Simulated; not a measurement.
# Formation energy of O_i in TiO₂

An O interstitial, placed in a void with 6 neighbours (O_i) in TiO₂ (Pbcn), in a supercell of 96 atoms, by r²SCAN. Formation energies are given with chemical potentials of the pure elements. For O this is the O-rich limit, where the defect costs the least; under Ti-rich conditions every energy is 4.98 eV higher. Each straight piece belongs to one charge state, whose charge is the slope; dots mark the transition levels.

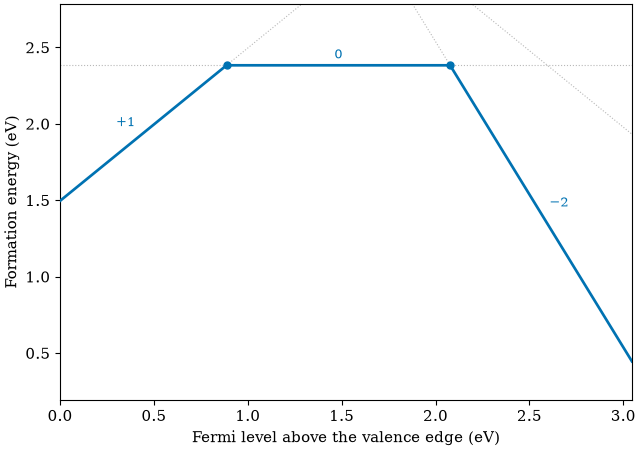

As the Fermi level rises through the gap, the lowest state goes +1 → 0 → −2. The transition levels are ε(+1/0) = 0.89 eV and ε(0/−2) = 2.08 eV, counted from the valence edge. −1 is never the lowest state: the defect goes from 0 straight to −2, which is called negative-U behaviour.

Charge states from +1 to −2 were run. Only this site was run; in some charge states another one may be lower. Charged states carry corrections for the periodic images and the potential's zero, of up to 0.22 eV. The gap is 3.05 eV in r²SCAN, as a rule still less than the measured one. The host's structure is taken as given; whether TiO₂ has it at room conditions isn't tested.

Values given without a source come from calculations.

Measured cost of this study's runs, whether or not they are used above, on shared hosts:

| run | level | formula | atoms | charge | k-mesh | cutoff | hardware | runs | wall time |
| --- | --- | --- | --- | --- | --- | --- | --- | --- | --- |
| cell relaxation | r2SCAN | TiO2 | 12 | 0 | 6×5×6 | 500 eV | 1 × NVIDIA GB200 (shared by up to 2 runs) with 32 threads of Arm Neoverse V2 | 1 | 5.3 s |
| SCF | r2SCAN | TiO2 | 12 | 0 | 6×5×6 | 500 eV | 1 × NVIDIA GB200 (shared by up to 2 runs) with 32 threads of Arm Neoverse V2 | 1 | 1.7 s |
| SCF | r2SCAN | TiO2 | 96 | 0 | 1×1×1 | 500 eV | 1 × NVIDIA GB200 (shared by up to 2 runs) with 32 threads of Arm Neoverse V2 | 1 | 1.6 s |
| relaxation of atoms | r2SCAN | TiO2 | 96 | 0 | 1×1×1 | 500 eV | 1 × NVIDIA GB200 (shared by up to 2 runs) with 32 threads of Arm Neoverse V2 | 2 | 3 to 5.6 s each |
| relaxation of atoms | r2SCAN | Ti32O65 | 97 | -2 to 0 | 1×1×1 | 500 eV | 1 × NVIDIA GB200 (shared by up to 2 runs) with 32 threads of Arm Neoverse V2 | 2 | 10 to 22 s each |
| relaxation of atoms | r2SCAN, spin-polarised | Ti32O65 | 97 | -2 to +1 | 1×1×1 | 500 eV | 1 × NVIDIA GB200 (shared by up to 2 runs) with 32 threads of Arm Neoverse V2 | 4 | 30 to 42 s each |
| relaxation of atoms | r2SCAN | TiO2 | 24 | 0 | 2×1×2 | 500 eV | 1 × NVIDIA GB200 (shared by up to 2 runs) with 32 threads of Arm Neoverse V2 | 1 | 2.1 s |
| SCF and bands | r2SCAN | TiO2 | 12 | 0 | 6×5×6 | 500 eV | 1 × NVIDIA GB200 (shared by up to 2 runs) with 32 threads of Arm Neoverse V2 | 2 | 4.4 to 5.3 s each |
| SCF, from a saved state | r2SCAN | Ti32O65 | 97 | -2 to 0 | 2×2×2 | 500 eV | 1 × NVIDIA GB200 (shared by up to 2 runs) with 32 threads of Arm Neoverse V2 | 6 | 3.8 to 5.6 s each |
| SCF and fields at the nuclei, from a saved state | r2SCAN, spin-polarised | Ti32O65 | 97 | -2 to +1 | 2×2×2 | 500 eV | 1 × NVIDIA GB200 (shared by up to 2 runs) with 32 threads of Arm Neoverse V2 | 4 | 11 to 14 s each |
| SCF | r2SCAN | TiO2 | 24 | 0 | 4×2×4 | 500 eV | 1 × NVIDIA GB200 (shared by up to 2 runs) with 32 threads of Arm Neoverse V2 | 1 | 1.7 s |
| place-levels (post-processing) | r2SCAN | Ti32O65 | 97 | 0 | – | – | 32 threads of Arm Neoverse V2 | 1 | 0.7 s |

Each time is that of one step. Some steps read the files of earlier runs, which need not all be listed here.
